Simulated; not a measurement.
**Energy of C along a strain of the cell**

System: C (P6₃/mmc, 12 atoms in the cell).
Method: DFT LDA, scalar-relativistic, plane waves, PAW, PAW set soft_1, no spin polarisation.

The 7 runs differ only in the geometry, by a strain of the cell at fixed fractional positions. Against run 4, the strain is εxy = η, εxz = η and εyz = η. The structure derives from an entry of the Crystallography Open Database.

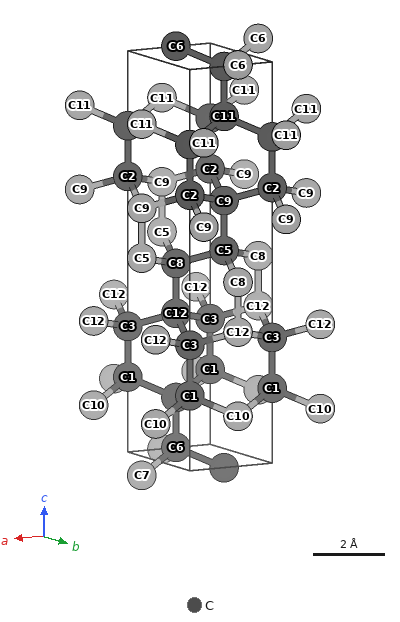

Figure 1. The structure of run 4 (ball-and-stick view of the cell of the calculation, seen at an oblique angle; neighbours outside the cell are drawn fainter; atoms are numbered from 1 in the order of the input).

### Input of run 4
```yaml
crystal:
  lattice:
    - [2.4173741068, 0.0, 0.0]
    - [-1.2086870534, 2.093507387, 0.0]
    - [0.0, 0.0, 11.9230419131]
  atoms:
    - { symbol: C, position: [0.0, 0.0, 0.1868599868] }
    - { symbol: C, position: [0.0, 0.0, 0.6868599868] }
    - { symbol: C, position: [0.0, 0.0, 0.3131400132] }
    - { symbol: C, position: [0.0, 0.0, 0.8131400132] }
    - { symbol: C, position: [0.3333333333, 0.6666666667, 0.5207718743] }
    - { symbol: C, position: [0.6666666667, 0.3333333333, 0.0207718743] }
    - { symbol: C, position: [0.3333333333, 0.6666666667, 0.9792281257] }
    - { symbol: C, position: [0.6666666667, 0.3333333333, 0.4792281257] }
    - { symbol: C, position: [0.3333333333, 0.6666666667, 0.6450609412] }
    - { symbol: C, position: [0.6666666667, 0.3333333333, 0.1450609412] }
    - { symbol: C, position: [0.3333333333, 0.6666666667, 0.8549390588] }
    - { symbol: C, position: [0.6666666667, 0.3333333333, 0.3549390588] }
basis:
  ecutwfc: 520.0
kpoints:
  mp_grid: { grid: [12, 12, 2] }
hamiltonian:
  xc: lda
  pseudopotentials: { kind: paw, paw: { folder: soft_1 } }
scf:
  occupations: { method: gaussian, width: 0.05 }
output:
  forces: true
  stress: true
  eigenvalues: true
```

Command:
```bash
dft run input.yaml --threads 2 --pin off --max-ram 4096MiB --backend cpu --events-out ev --progress --plain --runs-dir out
```

Run 2 differs from it as follows:
```diff
-    - [2.4173741068, 0.0, 0.0]
-    - [-1.2086870534, 2.093507387, 0.0]
-    - [0.0, 0.0, 11.9230419131]
+    - [2.4173741068, -0.0913368671, -0.091336867]
+    - [-1.2877871005, 2.1391758205, -0.0334316136]
+    - [-0.4504943156, -0.4504943156, 11.9230419131]
```

### Results, with one run withheld

```tsv
run	strain parameter η (%)	free energy per atom, from the lowest run given (meV)	pressure (GPa)	gap on the mesh (eV)
1	−5.6701	411.38	66.49	1.20
2	−3.7784	?	?	?
3	−1.8918	44.05	52.15	3.71
4	0.0000	0.00	50.47	4.77
5	1.8918	42.61	52.08	4.00
6	3.7784	167.48	56.83	3.07
7	5.6701	372.03	64.65	2.03
```

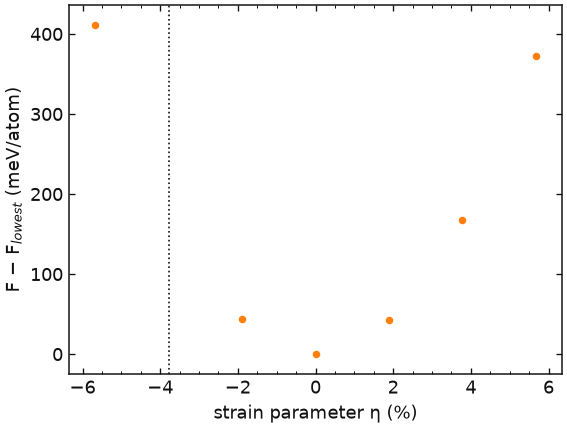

Figure 2. Free energy per atom of the runs given; the dotted line marks run 2.

Fit the runs given and predict run 2.

A cubic polynomial in the coordinate, fitted to the 6 runs given, misses them by at most 0.26 meV per atom. With x = η − 0.6297, it reads F = 4.507 + 15.133 x + 11.99 x² − 0.10524 x³ (meV per atom). At run 2 it gives 179.80 meV per atom, and the run itself gives 179.07. The fit has its minimum at η = 0.0038 %. So low a polynomial doesn't follow these energies more closely. The gap on the mesh lies between 1.20 eV (run 1) and 4.77 eV (run 4); run 2 has 2.47 eV. These are gaps of this functional on this mesh, which can miss the band edges; they aren't the measured gap.

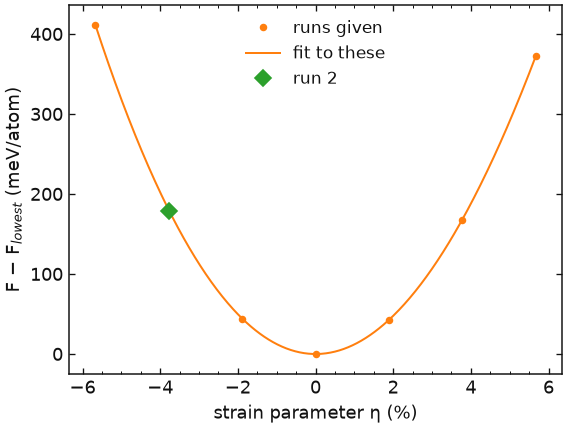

Figure 3. The fit and the withheld run.

### Output, shortened to warnings, some set-up lines, iterations and results (run 2)
```
Warning: [file] the record states the generating functional pbe (its physics header spells it `PBE`), which answers neither for hamiltonian.xc's functional nor for the lda family's — results may be inconsistent (PPs are generated against a specific XC)
Basis set: ecut = 520 eV, 1641 PW (Γ)
Symmetry: 2 space group operations
k-points: 148 of 288
Initial density: superposition of atomic densities (chi_scale 0.1, normalization cell)
[...]
SCF iter   1: F=—  HF=-2918.562425 eV  |F-HF|=—  |Δ(HF+E_count)|=         —  Δρ=1.74e-1  dr2=1.27e1  ethr=3.10e-3  ⟨swp⟩=6.1  Hψ=24752  notcnv=0  defer=101
SCF iter   2: F=—  HF=-2913.588526 eV  |F-HF|=—  |Δ(HF+E_count)|=    4.97e0  Δρ=6.69e-2  dr2=1.73e0  ethr=3.10e-3  ⟨swp⟩=3.0  Hψ=11913  notcnv=0  defer=824
SCF iter   3: F=—  HF=-2912.903403 eV  |F-HF|=—  |Δ(HF+E_count)|=   6.85e-1  Δρ=5.49e-3  dr2=5.49e-3  ethr=3.10e-3  ⟨swp⟩=2.2  Hψ=9058  notcnv=0  defer=824
SCF iter   4: F=—  HF=-2912.904276 eV  |F-HF|=—  |Δ(HF+E_count)|=   8.74e-4  Δρ=4.61e-4  dr2=2.85e-4  ethr=1.14e-5  ⟨swp⟩=2.9  Hψ=8824  notcnv=0  defer=384
SCF iter   5: F=—  HF=-2912.904204 eV  |F-HF|=—  |Δ(HF+E_count)|=   7.22e-5  Δρ=1.12e-4  dr2=9.35e-6  ethr=5.93e-7  ⟨swp⟩=2.1  Hψ=7171  notcnv=0  defer=384
SCF iter   6: F=—  HF=-2912.904204 eV  |F-HF|=—  |Δ(HF+E_count)|=   2.62e-7  Δρ=3.21e-5  dr2=1.62e-7  ethr=1.95e-8  ⟨swp⟩=2.2  Hψ=7148  notcnv=0  defer=384
SCF iter   7: F=-2912.904204 eV  HF=-2912.904204 eV  |F-HF|=4.87e-9  |Δ(HF+E_count)|=   7.54e-8  Δρ=5.11e-6  dr2=8.75e-9  ethr=2.08e-10  ⟨swp⟩=10.9  Hψ=22737  notcnv=0
SCF 1 converged in 7 iterations: F = -2912.904204 eV  dr2 = 8.75e-9
SCF converged after 7 iterations
Free energy (F): -2912.904204 eV
Harris-Foulkes:  -2912.904204 eV  (|F-HF|=4.87e-9)
Internal energy: -2912.904204 eV  (E = F + TS)
E sigma→0 (E₀):  -2912.904204 eV
Fermi energy:    17.570012 eV
--- Per-component energies (eV) ---
  E_band       = 277.378122
  E_kinetic    = 1131.992730
  E_local      = -618.453962  (includes V_loc(G=0)·N_el)
  E_nonlocal   = 295.457971
  E_hartree    = 148.746473
  E_xc         = -581.441372
  E_vxc        = -720.739131  (∫ρ·V_xc dr)
  E_paw        = -1115.295183  (= ΣΔE_a)
  E_vpaw       = -108.372314  (= ΣTr[D̂ρ^β])
  E_aug_tail   = 0.000002  (compensation charges beyond the density's cutoff)
  E_ewald      = -2174.664853
  E_core_change = 0.753990  (= ΣΔE_core)
  E_smearing   = -0.000000  (= −TS)
  E_closure    = 0.000000  (closes the sum)
  Σ components = -2912.904204   (vs F -2912.904204, Δ=0.00e0)
--- Forces (eV/Å), atoms counted from 1 ---
  atom   1  C     -0.18884540     0.58457117     0.10744832
  atom   2  C      1.81483187     0.93745246     0.53993896
  atom   3  C     -1.81483187    -0.93745246    -0.53993896
  atom   4  C      0.18884540    -0.58457117    -0.10744832
  atom   5  C      1.50018535     0.83456860     0.39206839
  atom   6  C     -0.07751237     0.48604842     0.05917330
  atom   7  C      0.07751237    -0.48604842    -0.05917330
  atom   8  C     -1.50018535    -0.83456860    -0.39206839
  atom   9  C     -1.44258376    -0.81414471    -0.36125717
  atom  10  C      0.04810501    -0.47455898    -0.03750772
  atom  11  C     -0.04810501     0.47455898     0.03750772
  atom  12  C      1.44258376     0.81414471     0.36125717
  max |Σ_I F_I| component: 5.55e-17 eV/Å
--- Stress (GPa, compression-positive) ---
       58.131721      52.604874      44.793437
       52.604874      58.235228      44.432301
       44.793437      44.432301      55.727320
  P = ⅓ Tr σ = 57.3648 GPa (573.648 kbar)
```

Warnings of the run: the PAW datasets were made with another functional.

Cost: 7 timed runs behind this (LDA single point; inputs of 12 atoms) needed 5.8 to 22 s of wall time each (median 21 s), on 2 threads of Arm Neoverse N1. The hosts were shared, and the program was a development build.
